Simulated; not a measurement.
**C₈H₂₂F₂Si₃: single points with varied inputs**

Aim: run C₈H₂₂F₂Si₃ under a spread of inputs, and see what each costs and gives.

The runs use an electronic-structure code, Gaussian basis; the settings change from run to run.

1 further run of the same task is left out (it didn't finish).

## Step 1: The geometry

The geometry comes from an earlier relaxation with PBE0-D4 in a triple-zeta def2 set; it is a stationary point, not always the lowest conformer.

SMILES `C[Si](C)(C)C[Si](F)(F)C[Si](C)(C)C`, 35 atoms, charge 0, spin multiplicity 1.

Atoms are counted from 1 here; the program's logs count them from 0.

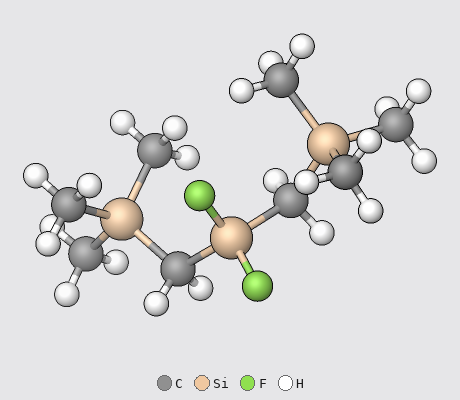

The structure; carbon grey, silicon light orange, fluorine green, hydrogen white.

## Step 2: wB97X-V/ANO-RCC-VTZP

This run has charge +1, multiplicity 2, coordinates scaled by 1.05.

in.yaml reads:

```yaml
crystal:
  periodic: [false, false, false]
  atoms:
    - {symbol: C, position_ang: [-3.398481, 2.297849, 1.773557]}
    - {symbol: Si, position_ang: [-1.668532, 2.220346, 0.837612]}
    - {symbol: C, position_ang: [-0.204731, 2.238284, 2.149780]}
    - {symbol: C, position_ang: [-1.505474, 3.747341, -0.388047]}
    - {symbol: C, position_ang: [-1.588802, 0.522413, -0.185989]}
    - {symbol: Si, position_ang: [-0.171152, 0.346292, -1.488345]}
    - {symbol: F, position_ang: [1.192480, 1.184525, -0.959301]}
    - {symbol: F, position_ang: [-0.640403, 1.159077, -2.880978]}
    - {symbol: C, position_ang: [0.360403, -1.460257, -1.925027]}
    - {symbol: Si, position_ang: [1.618007, -2.344577, -0.670932]}
    - {symbol: C, position_ang: [1.603543, -4.279151, -1.029594]}
    - {symbol: C, position_ang: [1.064146, -2.025702, 1.192518]}
    - {symbol: C, position_ang: [3.420273, -1.619538, -0.957892]}
    - {symbol: H, position_ang: [-3.529904, 1.401336, 2.478618]}
    - {symbol: H, position_ang: [-4.273547, 2.291805, 1.030416]}
    - {symbol: H, position_ang: [-3.481807, 3.253967, 2.403963]}
    - {symbol: H, position_ang: [-0.282543, 1.348419, 2.871453]}
    - {symbol: H, position_ang: [0.814763, 2.185901, 1.626615]}
    - {symbol: H, position_ang: [-0.231408, 3.198809, 2.778167]}
    - {symbol: H, position_ang: [-1.612015, 4.738535, 0.181610]}
    - {symbol: H, position_ang: [-0.485379, 3.750935, -0.913570]}
    - {symbol: H, position_ang: [-2.316204, 3.719200, -1.200060]}
    - {symbol: H, position_ang: [-1.516510, -0.343289, 0.568180]}
    - {symbol: H, position_ang: [-2.583686, 0.384727, -0.749637]}
    - {symbol: H, position_ang: [-0.594855, -2.097661, -2.006245]}
    - {symbol: H, position_ang: [0.846052, -1.460418, -2.968886]}
    - {symbol: H, position_ang: [0.560873, -4.727075, -0.855403]}
    - {symbol: H, position_ang: [1.903269, -4.500716, -2.115378]}
    - {symbol: H, position_ang: [2.340635, -4.830508, -0.343210]}
    - {symbol: H, position_ang: [1.766943, -2.575099, 1.915564]}
    - {symbol: H, position_ang: [1.100161, -0.909562, 1.458971]}
    - {symbol: H, position_ang: [-0.000643, -2.407165, 1.390531]}
    - {symbol: H, position_ang: [3.779452, -1.816284, -2.030475]}
    - {symbol: H, position_ang: [3.437740, -0.486235, -0.781895]}
    - {symbol: H, position_ang: [4.175697, -2.104319, -0.242073]}
basis:
  gaussian: {orbitals: ANO-RCC-VTZP}
total_charge: 1
magnetization: {spin_polarized: true, initial_magnetization: 1}
hamiltonian: {xc: {name: wB97X-V}}
```

Started as:

```sh
$ dft run in.yaml --threads 11 --pin off --events-out ev --progress --plain --max-ram 174080MiB --backend cuda --devices 0, --max-vram 75GiB
```

The log of the run:

```text
Functional definition: wB97X-V
  name "wB97X-V"
  cite "Mardirossian & Head-Gordon, Phys. Chem. Chem. Phys. 16, 9904 (2014) doi:10.1039/C3CP54374A"
  cite "Becke, J. Chem. Phys. 107, 8554 (1997) doi:10.1063/1.475007"
  cite "Vydrov & Van Voorhis, J. Chem. Phys. 133, 244103 (2010) doi:10.1063/1.3521275"
  parameter omega = 0.3/bohr
  parameter cx = 0.167
  parameter cx1 = 0.603
  parameter cx2 = 1.194
  parameter css0 = 0.556
  parameter css1 = -0.257
  parameter cos0 = 1.219
  parameter cos1 = -1.850
  parameter b = 6.0
  parameter c = 0.01
  exchange = spin_sum(e_x_unif_sr(omega)*poly(b97_u_x, 1 - cx, cx1, cx2)) + cx*exact_x_sr(omega) + exact_x_lr(omega)
  correlation = spin_sum(e_c_pw_same_spin*poly(b97_u_same, css0, css1))
      + integral(e_c_pw_opposite_spin*poly(b97_u_opposite, cos0, cos1)) + vv10(b, c)
4458 factors; their error is unknown
1346 factors; integrals over basis functions are off by at most 8.6e-6 eV
mean field evaluation 1: about -37757.1011 eV, gradient 6.6e1 eV
mean field evaluation 2: about -37763.9414 eV, gradient 5.7e1 eV
mean field evaluation 4: about -37775.0711 eV, gradient 2.1e0 eV
mean field evaluation 8: about -37775.1667 eV, gradient 4.4e-1 eV
mean field evaluation 16: about -37775.2854 eV, gradient 4.8e-2 eV
mean field evaluation 32: about -37775.2861 eV, gradient 6.9e-4 eV
mean field -37775.28606773 eV, -1388.2161579804 hartree, gradient 1.9e-5 eV, S^2 0.764138; 6 other end points of the search recorded, 0 dependent functions left out
reference -37775.28606264 eV, -1388.2161577934 hartree; 65, 64 occupied and 645, 646 virtual orbitals, 4458 factors
Total energy: -37775.28606264 eV, -1388.2161577934 hartree
Relativity: scalar
```

Wall time 1.9 min (1 × H100 with 11 threads, shared host); peak host memory 2.7 GiB.

⟨S²⟩ 0.764.

## Step 3: CCSD/def2-mTZVP

in.yaml reads:

```yaml
crystal:
  periodic: [false, false, false]
  atoms:
    - {symbol: C, position_ang: [-3.236649, 2.188428, 1.689102]}
    - {symbol: Si, position_ang: [-1.589078, 2.114615, 0.797725]}
    - {symbol: C, position_ang: [-0.194982, 2.131699, 2.047410]}
    - {symbol: C, position_ang: [-1.433785, 3.568897, -0.369569]}
    - {symbol: C, position_ang: [-1.513145, 0.497536, -0.177132]}
    - {symbol: Si, position_ang: [-0.163002, 0.329801, -1.417471]}
    - {symbol: F, position_ang: [1.135695, 1.128119, -0.913620]}
    - {symbol: F, position_ang: [-0.609908, 1.103883, -2.743789]}
    - {symbol: C, position_ang: [0.343241, -1.390721, -1.833359]}
    - {symbol: Si, position_ang: [1.540959, -2.232930, -0.638983]}
    - {symbol: C, position_ang: [1.527184, -4.075382, -0.980566]}
    - {symbol: C, position_ang: [1.013473, -1.929240, 1.135731]}
    - {symbol: C, position_ang: [3.257403, -1.542418, -0.912278]}
    - {symbol: H, position_ang: [-3.361814, 1.334606, 2.360588]}
    - {symbol: H, position_ang: [-4.070045, 2.182671, 0.981349]}
    - {symbol: H, position_ang: [-3.316007, 3.099016, 2.289488]}
    - {symbol: H, position_ang: [-0.269088, 1.284209, 2.734717]}
    - {symbol: H, position_ang: [0.775965, 2.081811, 1.549158]}
    - {symbol: H, position_ang: [-0.220389, 3.046485, 2.645873]}
    - {symbol: H, position_ang: [-1.535253, 4.512891, 0.172962]}
    - {symbol: H, position_ang: [-0.462266, 3.572319, -0.870067]}
    - {symbol: H, position_ang: [-2.205909, 3.542096, -1.142914]}
    - {symbol: H, position_ang: [-1.444296, -0.326941, 0.541124]}
    - {symbol: H, position_ang: [-2.460653, 0.366406, -0.713940]}
    - {symbol: H, position_ang: [-0.566528, -1.997773, -1.910710]}
    - {symbol: H, position_ang: [0.805763, -1.390874, -2.827511]}
    - {symbol: H, position_ang: [0.534165, -4.501976, -0.814670]}
    - {symbol: H, position_ang: [1.812637, -4.286396, -2.014646]}
    - {symbol: H, position_ang: [2.229177, -4.600483, -0.326867]}
    - {symbol: H, position_ang: [1.682803, -2.452475, 1.824346]}
    - {symbol: H, position_ang: [1.047773, -0.866249, 1.389496]}
    - {symbol: H, position_ang: [-0.000613, -2.292538, 1.324316]}
    - {symbol: H, position_ang: [3.599478, -1.729794, -1.933785]}
    - {symbol: H, position_ang: [3.274038, -0.463081, -0.744662]}
    - {symbol: H, position_ang: [3.976854, -2.004113, -0.230546]}
basis:
  gaussian: {orbitals: def2-mTZVP}
hamiltonian: {xc: {name: HF}}
correlation: {method: ccsd}
```

Launched as before.

The log of the run, cut to the lines that bear on the results:

```text
Functional definition: HF
  name "HF"
  cite "Fock, Z. Phys. 61, 126 (1930) doi:10.1007/BF01340294"
  parent pbe
[...]
3033 factors; integrals over basis functions are off by at most 1.1e-3 eV
[...]
mean field -37602.18875797 eV, -1381.8549491764 hartree, gradient 1.4e-6 eV, S^2 0.000000; 0 other end points of the search recorded, 0 dependent functions left out
25 core orbitals not correlated: weight in the atoms' cores, before any rotation towards them, 1.000 or more for the frozen orbitals, at most 0.000 for the correlated occupied ones
reference -37602.18875797 eV, -1381.8549491764 hartree; 40, 40 occupied and 257, 257 virtual orbitals, 3033 factors
second order -47.68460961 eV of doubles, -0.00000000 eV of singles
cycle   1  -49.53799916 eV  change    -1.9e0 eV  update   1.6e-1
[...]
cycle   8  -51.19245789 eV  change    5.4e-6 eV  update   3.7e-5
Total energy: -37653.38121586 eV, -1383.7362373044 hartree
```

Run time: 21 s. Hardware: 1 × H100 with 11 threads, shared host; peak host memory 0.9 GiB.

T1 0.011.

## Step 4: HF/6-31++G**

This run has charge -1, multiplicity 2, atoms shaken by 0.15 Å, finite nuclei, relativity set to scalar, high accuracy, the search for lower states set to off.

in.yaml reads:

```yaml
crystal:
  periodic: [false, false, false]
  atoms:
    - {symbol: C, position_ang: [-3.374227, 2.216347, 1.527620]}
    - {symbol: Si, position_ang: [-1.783437, 2.126919, 0.788525]}
    - {symbol: C, position_ang: [-0.135733, 2.209578, 2.039026]}
    - {symbol: C, position_ang: [-1.522932, 3.759315, -0.431014]}
    - {symbol: C, position_ang: [-1.568891, 0.490320, -0.144859]}
    - {symbol: Si, position_ang: [-0.297762, 0.290300, -1.294725]}
    - {symbol: F, position_ang: [1.071924, 1.446216, -0.816861]}
    - {symbol: F, position_ang: [-0.444921, 0.951208, -2.814032]}
    - {symbol: C, position_ang: [0.246192, -1.309388, -2.007436]}
    - {symbol: Si, position_ang: [1.204896, -2.375925, -0.560468]}
    - {symbol: C, position_ang: [1.636188, -3.898217, -1.080097]}
    - {symbol: C, position_ang: [1.128435, -2.306999, 1.049792]}
    - {symbol: C, position_ang: [3.275422, -1.964844, -0.966361]}
    - {symbol: H, position_ang: [-3.491940, 1.448160, 2.549822]}
    - {symbol: H, position_ang: [-4.054033, 2.096599, 0.944614]}
    - {symbol: H, position_ang: [-3.439749, 3.207688, 2.313549]}
    - {symbol: H, position_ang: [-0.167967, 1.174196, 2.754309]}
    - {symbol: H, position_ang: [1.134260, 1.999032, 1.502787]}
    - {symbol: H, position_ang: [-0.024427, 2.704971, 2.788615]}
    - {symbol: H, position_ang: [-1.442400, 4.554818, -0.043872]}
    - {symbol: H, position_ang: [-0.292674, 3.544376, -0.795491]}
    - {symbol: H, position_ang: [-2.097255, 3.523874, -0.796046]}
    - {symbol: H, position_ang: [-1.225303, -0.140604, 0.355006]}
    - {symbol: H, position_ang: [-2.500903, 0.248731, -0.632917]}
    - {symbol: H, position_ang: [-0.653129, -1.855941, -1.733517]}
    - {symbol: H, position_ang: [0.677043, -1.249248, -2.890464]}
    - {symbol: H, position_ang: [0.428507, -4.444120, -0.761857]}
    - {symbol: H, position_ang: [1.889547, -4.423102, -1.999636]}
    - {symbol: H, position_ang: [1.930549, -4.555621, -0.516821]}
    - {symbol: H, position_ang: [1.676878, -2.341532, 1.932905]}
    - {symbol: H, position_ang: [0.979447, -0.903483, 1.553788]}
    - {symbol: H, position_ang: [0.025697, -2.248905, 1.453089]}
    - {symbol: H, position_ang: [3.658785, -1.695584, -2.004478]}
    - {symbol: H, position_ang: [3.022628, -0.328504, -0.507931]}
    - {symbol: H, position_ang: [3.805756, -1.997624, -0.281603]}
basis:
  gaussian: {orbitals: "6-31++G**", nuclear_model: gaussian}
total_charge: -1
magnetization: {spin_polarized: true, initial_magnetization: 1}
hamiltonian: {xc: {name: HF}, pseudopotentials: {relativity: scalar}}
accuracy: high
scf: {lower_state_search: off}
```

Same command.

The log of the run, cut to the lines that bear on the results:

```text
Functional definition: HF
  name "HF"
  cite "Fock, Z. Phys. 61, 126 (1930) doi:10.1007/BF01340294"
  parent pbe
[...]
8587 factors; integrals over basis functions are off by at most 3.9e-8 eV
[...]
mean field -37618.93635652 eV, -1382.4704120712 hartree, gradient 8.0e-8 eV, S^2 1.061858; 0 other end points of the search recorded, 0 dependent functions left out
reference -37618.93635652 eV, -1382.4704120712 hartree; 66, 65 occupied and 325, 326 virtual orbitals, 8587 factors
Total energy: -37618.93635652 eV, -1382.4704120712 hartree
Relativity: scalar
Checks for a lower state left out: stability, starts, cluster_reference, orbital_swaps, neighbouring_geometries, increment
```

Wall time 44 s (1 × H100 with 11 threads, shared host); peak host memory 2 GiB.

⟨S²⟩ 1.062. The spin excess of 0.31 shows a contaminated determinant.

## Step 5: wB97X/cc-pVDZ

Set apart from the defaults: high accuracy, the search for lower states set to light.

in.yaml reads:

```yaml
crystal:
  periodic: [false, false, false]
  atoms:
    - {symbol: C, position_ang: [-3.236649, 2.188428, 1.689102]}
    - {symbol: Si, position_ang: [-1.589078, 2.114615, 0.797725]}
    - {symbol: C, position_ang: [-0.194982, 2.131699, 2.047410]}
    - {symbol: C, position_ang: [-1.433785, 3.568897, -0.369569]}
    - {symbol: C, position_ang: [-1.513145, 0.497536, -0.177132]}
    - {symbol: Si, position_ang: [-0.163002, 0.329801, -1.417471]}
    - {symbol: F, position_ang: [1.135695, 1.128119, -0.913620]}
    - {symbol: F, position_ang: [-0.609908, 1.103883, -2.743789]}
    - {symbol: C, position_ang: [0.343241, -1.390721, -1.833359]}
    - {symbol: Si, position_ang: [1.540959, -2.232930, -0.638983]}
    - {symbol: C, position_ang: [1.527184, -4.075382, -0.980566]}
    - {symbol: C, position_ang: [1.013473, -1.929240, 1.135731]}
    - {symbol: C, position_ang: [3.257403, -1.542418, -0.912278]}
    - {symbol: H, position_ang: [-3.361814, 1.334606, 2.360588]}
    - {symbol: H, position_ang: [-4.070045, 2.182671, 0.981349]}
    - {symbol: H, position_ang: [-3.316007, 3.099016, 2.289488]}
    - {symbol: H, position_ang: [-0.269088, 1.284209, 2.734717]}
    - {symbol: H, position_ang: [0.775965, 2.081811, 1.549158]}
    - {symbol: H, position_ang: [-0.220389, 3.046485, 2.645873]}
    - {symbol: H, position_ang: [-1.535253, 4.512891, 0.172962]}
    - {symbol: H, position_ang: [-0.462266, 3.572319, -0.870067]}
    - {symbol: H, position_ang: [-2.205909, 3.542096, -1.142914]}
    - {symbol: H, position_ang: [-1.444296, -0.326941, 0.541124]}
    - {symbol: H, position_ang: [-2.460653, 0.366406, -0.713940]}
    - {symbol: H, position_ang: [-0.566528, -1.997773, -1.910710]}
    - {symbol: H, position_ang: [0.805763, -1.390874, -2.827511]}
    - {symbol: H, position_ang: [0.534165, -4.501976, -0.814670]}
    - {symbol: H, position_ang: [1.812637, -4.286396, -2.014646]}
    - {symbol: H, position_ang: [2.229177, -4.600483, -0.326867]}
    - {symbol: H, position_ang: [1.682803, -2.452475, 1.824346]}
    - {symbol: H, position_ang: [1.047773, -0.866249, 1.389496]}
    - {symbol: H, position_ang: [-0.000613, -2.292538, 1.324316]}
    - {symbol: H, position_ang: [3.599478, -1.729794, -1.933785]}
    - {symbol: H, position_ang: [3.274038, -0.463081, -0.744662]}
    - {symbol: H, position_ang: [3.976854, -2.004113, -0.230546]}
basis:
  gaussian: {orbitals: cc-pVDZ}
hamiltonian: {xc: {name: wB97X}}
accuracy: high
scf: {lower_state_search: light}
output: {forces: true}
```

Started as:

```sh
$ dft run in.yaml --threads 11 --pin off --events-out ev --progress --plain --max-ram 174080MiB --backend cpu
```

The log of the run, cut to the lines that bear on the results:

```text
Functional definition: wB97X
  name "wB97X"
  cite "Chai & Head-Gordon, J. Chem. Phys. 128, 084106 (2008) doi:10.1063/1.2834918"
  cite "Becke, J. Chem. Phys. 107, 8554 (1997) doi:10.1063/1.475007"
[...]
  # The coefficients of nought are those of the uniform gas.
[...]
      + exact_x_lr(omega)
[...]
      + integral(e_c_pw_opposite_spin*poly(b97_u_opposite, 1, cos1, cos2, cos3, cos4))
7584 factors; integrals over basis functions are off by at most 1.0e-7 eV
1068 factors; integrals over basis functions are off by at most 2.5e-9 eV
[...]
mean field -37725.09336347 eV, -1386.3716101207 hartree, gradient 2.2e-8 eV, S^2 0.000000; 0 other end points of the search recorded, 0 dependent functions left out
[...]
reference -37725.09335801 eV, -1386.3716099201 hartree; 65, 65 occupied and 239, 239 virtual orbitals, 7584 factors
Total energy: -37725.09335801 eV, -1386.3716099201 hartree
[...]
Atom 25 at     0.805763    -1.390874    -2.827511 Å, force     0.098390    -0.000020    -0.252800 eV/Å
Atom 26 at     0.534165    -4.501976    -0.814670 Å, force    -0.274846    -0.120572     0.045778 eV/Å
Atom 27 at     1.812637    -4.286396    -2.014646 Å, force     0.080533    -0.060819    -0.285924 eV/Å
Atom 28 at     2.229177    -4.600483    -0.326867 Å, force     0.193118    -0.142722     0.178743 eV/Å
Atom 29 at     1.682803    -2.452475     1.824346 Å, force     0.180404    -0.138165     0.191667 eV/Å
Atom 30 at     1.047773    -0.866249     1.389496 Å, force     0.007074     0.330990     0.069381 eV/Å
Atom 31 at    -0.000613    -2.292538     1.324316 Å, force    -0.293990    -0.108748     0.056905 eV/Å
Atom 32 at     3.599478    -1.729794    -1.933785 Å, force     0.094837    -0.053338    -0.280897 eV/Å
Atom 33 at     3.274038    -0.463081    -0.744662 Å, force    -0.023295     0.311469     0.039487 eV/Å
Atom 34 at     3.976854    -2.004113    -0.230546 Å, force     0.199797    -0.127519     0.186253 eV/Å
Dipole moment:    -0.159433    -0.387890     0.241565 e Å
```

Run time: 2.8 min. Hardware: 11 threads, shared host; peak memory 5.6 GiB.

Largest force 1.991 eV/Å, dipole 2.32 D.

## Step 6: B97M-V/def2-mTZVP

Set apart from the defaults: charge -1, multiplicity 2.

Changes to in.yaml since step 5:

```diff
@@ -39,6 +39,6 @@
 basis:
-  gaussian: {orbitals: cc-pVDZ}
-hamiltonian: {xc: {name: wB97X}}
-accuracy: high
-scf: {lower_state_search: light}
+  gaussian: {orbitals: def2-mTZVP}
+total_charge: -1
+magnetization: {spin_polarized: true, initial_magnetization: 1}
+hamiltonian: {xc: {name: B97M-V}}
 output: {forces: true}
```

Launched as before.

The log of the run, cut to the lines that bear on the results:

```text
Functional definition: B97M-V
  name "B97M-V"
  cite "Mardirossian & Head-Gordon, J. Chem. Phys. 142, 074111 (2015) doi:10.1063/1.4907719"
  cite "Becke, J. Chem. Phys. 107, 8554 (1997) doi:10.1063/1.475007"
  cite "Vydrov & Van Voorhis, J. Chem. Phys. 133, 244103 (2010) doi:10.1063/1.3521275"
  # Of w^i u^j: cxij and so on, Table III.
[...]
  gx(w, u) = cx00 + cx01*u + cx02*u^2 + (cx10 + cx11*u)*w
  gss(w, u) = css00 + css02*u^2 + css10*w + (css32*w^3 + css42*w^4)*u^2
  gos(w, u) = cos00 + cos01*u + cos03*u^3 + cos10*w + cos32*w^3*u^2
[...]
      + integral(e_c_pw_mod_opposite_spin*gos(b97_w_opposite, b97_u_opposite)) + vv10(b, c)
3368 factors; their error is unknown
[...]
mean field -37725.10534277 eV, -1386.3720503520 hartree, gradient 6.6e-5 eV, S^2 0.750724; 1 other end points of the search recorded, 0 dependent functions left out
[...]
Atom 25 at     0.805763    -1.390874    -2.827511 Å, force     0.005113    -0.078884    -0.085664 eV/Å
Atom 26 at     0.534165    -4.501976    -0.814670 Å, force    -0.037242    -0.012187     0.007584 eV/Å
Atom 27 at     1.812637    -4.286396    -2.014646 Å, force     0.014416    -0.037692    -0.087582 eV/Å
Atom 28 at     2.229177    -4.600483    -0.326867 Å, force     0.022128    -0.040087     0.016509 eV/Å
Atom 29 at     1.682803    -2.452475     1.824346 Å, force     0.055964    -0.038700     0.086541 eV/Å
Atom 30 at     1.047773    -0.866249     1.389496 Å, force    -0.023579    -0.000036     0.056796 eV/Å
Atom 31 at    -0.000613    -2.292538     1.324316 Å, force    -0.062383     0.002507     0.051424 eV/Å
Atom 32 at     3.599478    -1.729794    -1.933785 Å, force     0.038049     0.003493    -0.070678 eV/Å
Atom 33 at     3.274038    -0.463081    -0.744662 Å, force     0.020596    -0.013606     0.002887 eV/Å
Atom 34 at     3.976854    -2.004113    -0.230546 Å, force     0.035200    -0.007642     0.021631 eV/Å
Dipole moment:    -0.090986     0.030351    -0.106604 e Å
```

It took 5.6 min on 11 threads, shared host; peak memory 3.3 GiB.

Largest force 0.505 eV/Å, ⟨S²⟩ 0.751.

## Step 7: r2SCAN0/def2-TZVPD

Set apart from the defaults: charge -1, multiplicity 2, D3(BJ) with three-body dispersion, high accuracy.

Changes to in.yaml since step 6:

```diff
@@ -39,6 +39,7 @@
 basis:
-  gaussian: {orbitals: def2-mTZVP}
+  gaussian: {orbitals: def2-TZVPD}
 total_charge: -1
 magnetization: {spin_polarized: true, initial_magnetization: 1}
-hamiltonian: {xc: {name: B97M-V}}
+hamiltonian: {xc: {name: r2SCAN0}, dispersion: d3bjatm}
+accuracy: high
 output: {forces: true}
```

Started as:

```sh
$ dft run in.yaml --threads 11 --pin off --events-out ev --progress --plain --max-ram 174080MiB --backend cuda --devices 0, --max-vram 75GiB
```

The log of the run, cut to the lines that bear on the results:

```text
Functional definition: r2SCAN0
  name "r2SCAN0"
  cite "Bursch, Neugebauer, Ehlert & Grimme, J. Chem. Phys. 156, 134105 (2022) doi:10.1063/5.0086040"
  cite "Furness, Kaplan, Ning, Perdew & Sun, J. Phys. Chem. Lett. 11, 8208 (2020) doi:10.1021/acs.jpclett.0c02405"
  cite "Furness, Kaplan, Ning, Perdew & Sun, J. Phys. Chem. Lett. 11, 9248 (2020) doi:10.1021/acs.jpclett.0c03077"
  parent r2scan
[...]
11542 factors; integrals over basis functions are off by at most 6.0e-8 eV
[...]
mean field -37723.96035917 eV, -1386.3299729807 hartree, gradient 6.6e-8 eV, S^2 0.750376; 10 other end points of the search recorded, 0 dependent functions left out
[...]
reference -37723.96037055 eV, -1386.3299733990 hartree; 66, 65 occupied and 637, 638 virtual orbitals, 11542 factors
Total energy: -37724.37023415 eV, -1386.3450356086 hartree
[...]
Atom 25 at     0.805763    -1.390874    -2.827511 Å, force    -0.011872    -0.008536     0.050595 eV/Å
Atom 26 at     0.534165    -4.501976    -0.814670 Å, force     0.064517     0.089524     0.000600 eV/Å
Atom 27 at     1.812637    -4.286396    -2.014646 Å, force    -0.010517     0.019951     0.044813 eV/Å
Atom 28 at     2.229177    -4.600483    -0.326867 Å, force    -0.039897     0.060689    -0.034836 eV/Å
Atom 29 at     1.682803    -2.452475     1.824346 Å, force    -0.010105     0.022298    -0.050699 eV/Å
Atom 30 at     1.047773    -0.866249     1.389496 Å, force    -0.034959    -0.079112    -0.032354 eV/Å
Atom 31 at    -0.000613    -2.292538     1.324316 Å, force     0.063430     0.035017    -0.061688 eV/Å
Atom 32 at     3.599478    -1.729794    -1.933785 Å, force    -0.044163     0.009346     0.057288 eV/Å
Atom 33 at     3.274038    -0.463081    -0.744662 Å, force    -0.016356    -0.102675    -0.006387 eV/Å
Atom 34 at     3.976854    -2.004113    -0.230546 Å, force    -0.086307     0.020204    -0.029901 eV/Å
Dipole moment:     0.191586     0.742374    -0.182813 e Å
```

Wall time 2.9 min (1 × H100 with 11 threads, shared host); peak host memory 4 GiB.

Largest force 0.394 eV/Å, ⟨S²⟩ 0.750.

(Continued in part 2 of 2.)

Hardware used for the timed runs behind this: 11 threads (processor not recorded), plus one NVIDIA H100 GPU for 5 of the runs. The program was a development build.
